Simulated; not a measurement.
**Single-point calculation of Cu**

- system: Cu (6 atoms in the cell)
- method: DFT r2SCAN, scalar-relativistic, plane waves, PAW, no spin polarisation

The structure derives from a Materials Project entry. It belongs to a series of runs on one base structure; here: the crystal opened by +0.25 A across the cut. Figures and captions count atoms from 1; the log counts them from 0 in places.

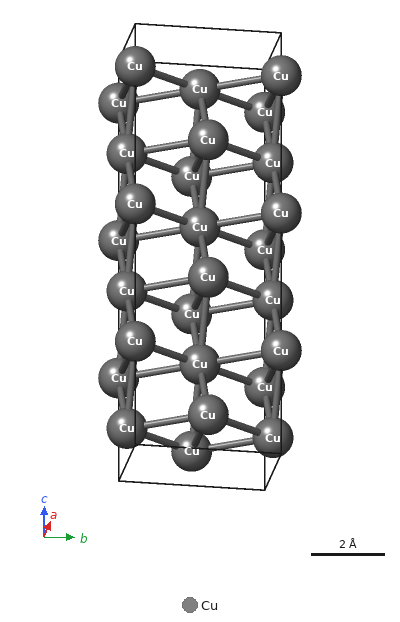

Fig. 1: The structure as given in the input (ball-and-stick view of the cell 2 times as large as that of the calculation, set on its symmetry axes, seen at an oblique angle). An atom can appear more than once, as a periodic image.

**Input**
```yaml
crystal:
  lattice:
    - [-1.44279332, -1.44279332, -1.37608145]
    - [-1.44279332, -1.44279332, 1.37608145]
    - [-8.8335366153, 8.8335366153, 0.0]
  atoms:
    - { symbol: Cu, position: [0.5, 0.5, 0.0816493339] }
    - { symbol: Cu, position: [0.0, 0.0, 0.8983060043] }
    - { symbol: Cu, position: [0.5, 0.5, 0.4083120021] }
    - { symbol: Cu, position: [0.0, 0.0, 0.244980668] }
    - { symbol: Cu, position: [0.5, 0.5, 0.7349746702] }
    - { symbol: Cu, position: [0.0, 0.0, 0.5716433361] }
basis:
  ecutwfc: 500
kpoints:
  mp_grid: { grid: [20, 20, 4] }
hamiltonian:
  xc: r2scan
scf:
  occupations: { method: gaussian, width: 0.15 }
output:
  forces: true
  stress: true
  eigenvalues: true
  write_density: true
  write_potential: true
  elf: true
  volumetric_format: npy
```

Launched with:
```bash
dft run input.yaml --threads 2 --pin off --max-ram 5120MiB --backend cpu --events-out ev --progress --plain --runs-dir out
```

**The program's output**
```
Engine: dft, x86_64-unknown-linux-gnu
Pseudopotentials: kind: paw
Pseudopotential: Cu, paw, valence charge 19, recommended cutoff 500 eV (meta_gga), Cu.paw
Functional definition: r2SCAN
  parameter k0 = 0.174
  parameter k1 = 0.065
  parameter a1 = 4.9479
  exchange = r2scan_x(k0 = k0, k1 = k1, a1 = a1)
  correlation = r2scan_c
Crystal: 6 atoms, lattice volume = 70.152 Å³
Basis set: ecut = 500 eV, 1783 PW (Γ), exchange–correlation on 72×72×384 points (64 copies of the dense FFT grid, shifted against one another)
Bands: 69, of which v1, the nominal top of the filled ones, is band 57 counted from 1 (56 counted from 0)
Symmetry: 8 space group operations
Space group: Cmme (ITA 67), of the structure as read, at distance tolerance 4.1e-5 Å
k-points: 333 of 1600
Non-local potential: Cu, projectors of the file, l = 0: 3, l = 1: 2, l = 2: 3, l = 3: 1
PAW form: soft (Blöchl's): semilocal exchange-correlation on the pseudo side does not see the compensation charge
PAW frozen core: Cu, regenerated for the run's functional (the file was generated under x = pbe(κ = 0.804, μ = 0.2195149727645171), c = pbe(β = 0.06672455060314922))
PAW one-centre angular grid: Cu, 590 points (default); XC on 160 Gauss nodes
Initial density: superposition of atomic densities (neutral atoms: chi_scale 0, normalization atom), corrected by the library's trained network
Initial wavefunctions: pseudopotential atomic-orbital guess
Functional: x = r2scan, c = r2scan; τ floored in thin density (d = 2e-4 eV/Å³)
SCF iter   1: F=—  HF=-39787.236870 eV  |F-HF|=—  |Δ(HF+E_count)|=         —  Δρ=3.98e-2  dr2=6.11e-1  dr2_τ=4.79e-3  ethr=1.77e-3  ⟨swp⟩=4.9  Hψ=71276  notcnv=0  defer=374
preconditioner: auto → Kerker (q_TF=auto, 2.958 Å⁻¹)  [metal: Δε(μ)=0.005 eV  Ē_g=11.450 eV  σ=0.150 eV  W_gap=0.02  n_scr=30 (ndim 8)  ℏωp=36.0 eV  f_vac=0.000  D(μ)=1.91/eV (n_scr^D=8)]
SCF iter   2: F=—  HF=-39787.168856 eV  |F-HF|=—  |Δ(HF+E_count)|=   6.80e-2  Δρ=1.12e-2  dr2=3.15e-2  dr2_τ=7.07e-3  ethr=5.36e-4  ⟨swp⟩=2.0  Hψ=39326  notcnv=0  defer=1612
SCF iter   3: F=—  HF=-39787.133384 eV  |F-HF|=—  |Δ(HF+E_count)|=   3.55e-2  Δρ=9.22e-3  dr2=4.00e-2  dr2_τ=2.57e-4  ethr=2.76e-5  ⟨swp⟩=2.0  Hψ=42724  notcnv=0  defer=1612
SCF iter   4: F=—  HF=-39787.123324 eV  |F-HF|=—  |Δ(HF+E_count)|=   1.01e-2  Δρ=1.86e-3  dr2=1.97e-3  dr2_τ=7.94e-5  ethr=2.76e-5  ⟨swp⟩=1.5  Hψ=26190  notcnv=0  defer=1612
SCF iter   5: F=—  HF=-39787.124191 eV  |F-HF|=—  |Δ(HF+E_count)|=   8.68e-4  Δρ=2.38e-3  dr2=3.39e-3  dr2_τ=1.89e-5  ethr=1.73e-6  ⟨swp⟩=2.0  Hψ=39441  notcnv=0  defer=1612
SCF iter   6: F=—  HF=-39787.124055 eV  |F-HF|=—  |Δ(HF+E_count)|=   1.37e-4  Δρ=4.32e-4  dr2=1.50e-4  dr2_τ=1.44e-6  ethr=1.73e-6  ⟨swp⟩=2.0  Hψ=31388  notcnv=0  defer=1612
SCF iter   7: F=—  HF=-39787.124060 eV  |F-HF|=—  |Δ(HF+E_count)|=   5.44e-6  Δρ=2.14e-4  dr2=2.25e-5  dr2_τ=1.24e-7  ethr=1.32e-7  ⟨swp⟩=2.1  Hψ=28612  notcnv=0  defer=1612
SCF iter   8: F=—  HF=-39787.124069 eV  |F-HF|=—  |Δ(HF+E_count)|=   9.22e-6  Δρ=8.80e-5  dr2=8.21e-6  dr2_τ=3.76e-8  ethr=1.97e-8  ⟨swp⟩=2.0  Hψ=31799  notcnv=0  defer=1612
SCF iter   9: F=—  HF=-39787.124070 eV  |F-HF|=—  |Δ(HF+E_count)|=   4.39e-7  Δρ=2.37e-5  dr2=6.55e-7  dr2_τ=5.93e-9  ethr=7.20e-9  ⟨swp⟩=1.7  Hψ=27867  notcnv=0  defer=1612
SCF iter  10: F=-39787.124070 eV  HF=-39787.124070 eV  |F-HF|=4.60e-8  |Δ(HF+E_count)|=   1.08e-7  Δρ=1.01e-5  dr2=7.23e-8  dr2_τ=4.50e-10  ethr=8.77e-11  ⟨swp⟩=10.4  Hψ=168080  notcnv=0
SCF 1 converged in 10 iterations: F = -39787.124070 eV  dr2 = 7.23e-8
  greatest PAW one-centre occupation: 1.000 electrons in one spin orbital (limit 2), on the Cu atom at site 1 (counted from 0), in its partial waves of l = 0
```

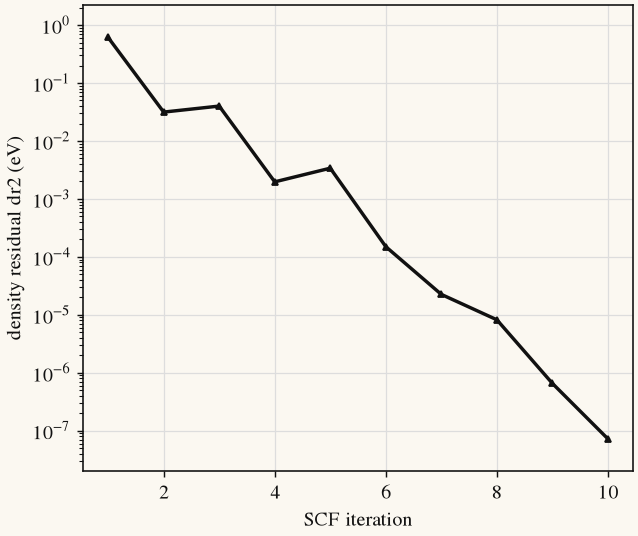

Fig. 2: Convergence of the self-consistent field: density residual dr2 against the SCF iteration. The residual falls almost steadily, with no more than small rises.

```
SCF converged after 10 iterations
Free energy (F): -39787.124070 eV
Harris-Foulkes:  -39787.124070 eV  (|F-HF|=4.60e-8)
Internal energy: -39787.102143 eV  (E = F + TS)
E sigma→0 (E₀):  -39787.113106 eV
Entropy (-TS):   -0.021927 eV (-3.654 meV/atom)
Fermi energy:    16.791003 eV
--- Per-component energies (eV) ---
  E_band       = -2296.778544
  E_kinetic    = 1798.849191
  E_local      = -24420.528481  (includes V_loc(G=0)·N_el)
  E_nonlocal   = 2374.823157
  E_hartree    = 10797.438750
  E_xc         = -502.391025
  E_vxc        = -747.376680  (∫ρ·V_xc dr)
  E_paw        = -10071.160110  (= ΣΔE_a)
  E_vpaw       = -2951.237007  (= ΣTr[D̂ρ^β])
  E_aug_tail   = 0.000946  (compensation charges beyond the density's cutoff)
  E_vtau       = 53.778418  (kinetic-family band-sum trace: ∫τ·v_τ [+ j·A + Jᵃ·Aᵃ] dr)
  E_ewald      = -19762.327923
  E_core_change = -1.806648  (= ΣΔE_core)
  E_smearing   = -0.021927  (= −TS)
  E_closure    = -0.000000  (closes the sum)
  Σ components = -39787.124070   (vs F -39787.124070, Δ=0.00e0)
--- Forces (eV/Å), atoms counted from 1 ---
  atom   1  Cu     0.44202301    -0.44202301     0.00000000
  atom   2  Cu    -0.44202301     0.44202301     0.00000000
  atom   3  Cu     0.00232091    -0.00232091     0.00000000
  atom   4  Cu     0.03037245    -0.03037245     0.00000000
  atom   5  Cu    -0.03037245     0.03037245     0.00000000
  atom   6  Cu    -0.00232091     0.00232091     0.00000000
  max |Σ_I F_I| component: 6.16e-17 eV/Å
--- Stress (GPa, compression-positive) ---
       -2.046421       1.572675       0.000000
        1.572675      -2.046421       0.000000
        0.000000       0.000000      -1.748926
  P = ⅓ Tr σ = -1.9473 GPa (-19.473 kbar)
--- Band table (eV; the first three rows and the last of 333) ---
  k-point 0: bands = ["-99.7334", "-99.7279", "-99.7223", "-99.7192", "-99.6098", "-99.6072", "-55.6017", "-55.5704", "-55.5333", "-55.5268", "-55.5159", "-55.5031", "-55.4991", "-55.4929", "-55.4861", "-55.4849", "-55.4836", "-55.4830", "-55.4190", "-55.3969", "-55.3937", "-55.3906", "-55.3836", "-55.3831", "6.9335", "7.8802", "8.1399", "10.4455", "10.5471", "11.4351", "12.9285", "13.0615", "13.1644", "13.3545", "13.3867", "13.3980", "13.4072", "13.4461", "13.5647", "13.5767", "13.6407", "13.6859", "13.9632", "14.1668", "14.3045", "14.3085", "14.3490", "14.3720", "14.4315", "14.4702", "14.6171", "14.6206", "14.6309", "14.6427", "14.7529", "14.7576", "14.8199", "14.9391", "15.3183", "15.6904", "20.6947", "25.5097", "26.0519", "33.8728", "34.3963", "36.2332", "36.6479", "37.3189", "37.6141"]
  k-point 1: bands = ["-99.7334", "-99.7279", "-99.7223", "-99.7192", "-99.6098", "-99.6072", "-55.6016", "-55.5708", "-55.5326", "-55.5268", "-55.5160", "-55.5030", "-55.4996", "-55.4929", "-55.4861", "-55.4849", "-55.4836", "-55.4830", "-55.4189", "-55.3969", "-55.3938", "-55.3906", "-55.3836", "-55.3831", "6.9899", "7.5635", "8.5687", "9.8711", "10.9802", "11.3995", "12.9329", "13.0420", "13.1955", "13.3347", "13.3572", "13.3754", "13.4079", "13.4552", "13.4902", "13.5664", "13.6543", "13.8991", "14.0136", "14.2631", "14.2958", "14.3040", "14.3592", "14.3962", "14.4289", "14.4680", "14.6171", "14.6207", "14.6307", "14.6429", "14.6820", "14.7529", "14.7576", "15.0601", "15.2895", "15.3788", "21.1619", "24.0022", "27.7196", "31.9152", "36.2988", "36.3971", "36.7390", "36.9480", "37.5699"]
  k-point 2: bands = ["-99.7334", "-99.7279", "-99.7223", "-99.7192", "-99.6098", "-99.6072", "-55.6015", "-55.5712", "-55.5320", "-55.5268", "-55.5160", "-55.5030", "-55.5000", "-55.4929", "-55.4861", "-55.4849", "-55.4836", "-55.4830", "-55.4187", "-55.3969", "-55.3939", "-55.3906", "-55.3836", "-55.3831", "7.0894", "7.3438", "9.0952", "9.3013", "11.2422", "11.2917", "12.9382", "13.0257", "13.2328", "13.3133", "13.3144", "13.3705", "13.4131", "13.4263", "13.5357", "13.5374", "13.6722", "13.8489", "14.2782", "14.2930", "14.3245", "14.3721", "14.3783", "14.4242", "14.4325", "14.5534", "14.6171", "14.6208", "14.6305", "14.6430", "14.7014", "14.7529", "14.7576", "14.7809", "15.1666", "15.2287", "22.0329", "22.7656", "29.5204", "30.0187", "36.4178", "36.6897", "36.9157", "37.2112", "38.3299"]
  k-point 332: bands = ["-99.7165", "-99.7118", "-99.7070", "-99.7046", "-99.5939", "-99.5918", "-55.6121", "-55.6049", "-55.5961", "-55.5892", "-55.5750", "-55.5723", "-55.5606", "-55.5494", "-55.5465", "-55.5353", "-55.5178", "-55.5013", "-55.4962", "-55.4924", "-55.4410", "-55.4339", "-55.4030", "-55.3833", "11.5329", "11.7134", "11.8539", "11.9043", "11.9998", "12.0227", "12.2371", "12.2489", "12.5589", "12.7294", "13.0158", "13.2113", "13.8705", "13.9559", "14.0700", "14.0820", "14.2399", "14.2467", "14.3010", "14.3278", "14.9127", "14.9990", "15.0660", "15.0720", "15.1741", "15.2093", "15.2628", "15.3072", "15.3592", "15.3863", "16.6199", "16.8763", "19.7412", "20.0184", "21.2560", "21.3181", "22.0350", "22.0422", "23.4440", "23.8245", "24.0038", "24.1455", "27.2447", "27.5319", "30.1104"]
```

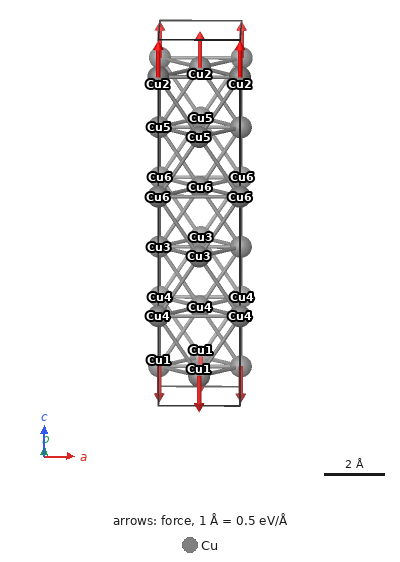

Fig. 3: Forces on the atoms as red arrows (ball-and-stick view of the cell 2 times as large as that of the calculation, set on its symmetry axes, seen at an oblique angle; atoms are numbered from 1 in the order of the input); the smallest are left out. The largest act on Cu1, Cu2 (0.63 eV/Å). The geometry is not a stationary point of this energy.

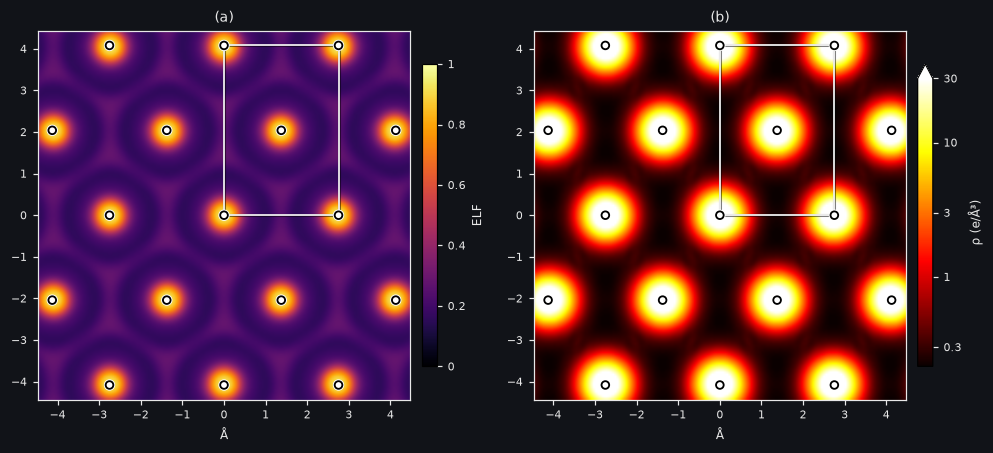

Fig. 4: (a) electron localisation function; (b) valence electron density on the (001) plane of the conventional cell. Circles mark the nuclei in the plane (Cu). Cu–Cu (2.46 Å): ρ is about 0.33 e/Å³ halfway; the ELF is about 0.20 at the midpoint (no localised pair between them). Cu–Cu (2.75 Å): the density is about 0.24 e/Å³ at the midpoint; the ELF is about 0.25 at the midpoint; no localised pair between them. Away from the nuclei the density in this plane falls to 0.22 e/Å³ at its lowest. The strong features right at Cu lie inside the PAW spheres (semicore, d or f shells) and say nothing about bonding. In a PAW calculation such maps are meaningful between the atoms, not at the nuclei.

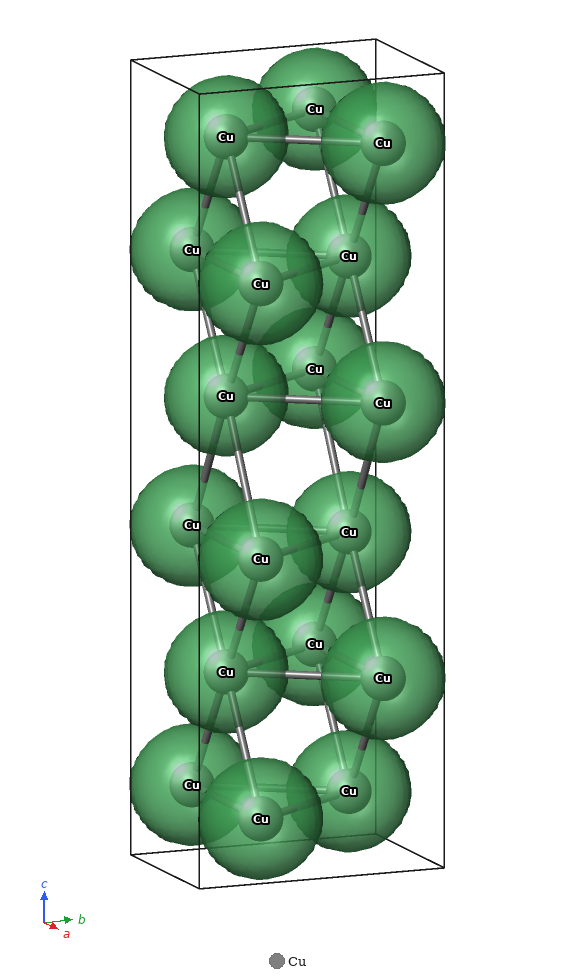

Fig. 5: Isosurface of the valence electron density at 0.5 e/Å³ (green), seen slightly off an axis. Sticks mark near contacts. The outline is the cell set on symmetry axes. At this value the density breaks into separate islands; it holds about 90 % of the electrons treated as valence (semicore included). It is pinched off along the Cu–Cu (2.46 Å), Cu–Cu (2.67 Å) and Cu–Cu (2.75 Å) contacts. On the grid the lowest density along these lines, outside the cores, is 0.3 e/Å³ (Cu–Cu, 2.46 Å), 0.21 e/Å³ (Cu–Cu, 2.67 Å) and 0.22 e/Å³ (Cu–Cu, 2.75 Å).

**Summary**

- outcome: converged
- space group (tolerance 0.01 Å): Cmme (67)
- electrons treated: 114
- free energy: −39787.1241 eV
- Fermi energy: 16.791 eV
- gap on the k-point mesh: none (metallic)
- pressure: −1.95 GPa
- largest force (length of the vector): 0.625 eV/Å
- hardware: 2 threads of Intel Xeon @ 2.50GHz (Skylake/Cascade Lake), 32 GiB of memory available, shared host
- wall time: 2.2 min (CPU time 4.2 min)
- peak memory: 1.5 GiB
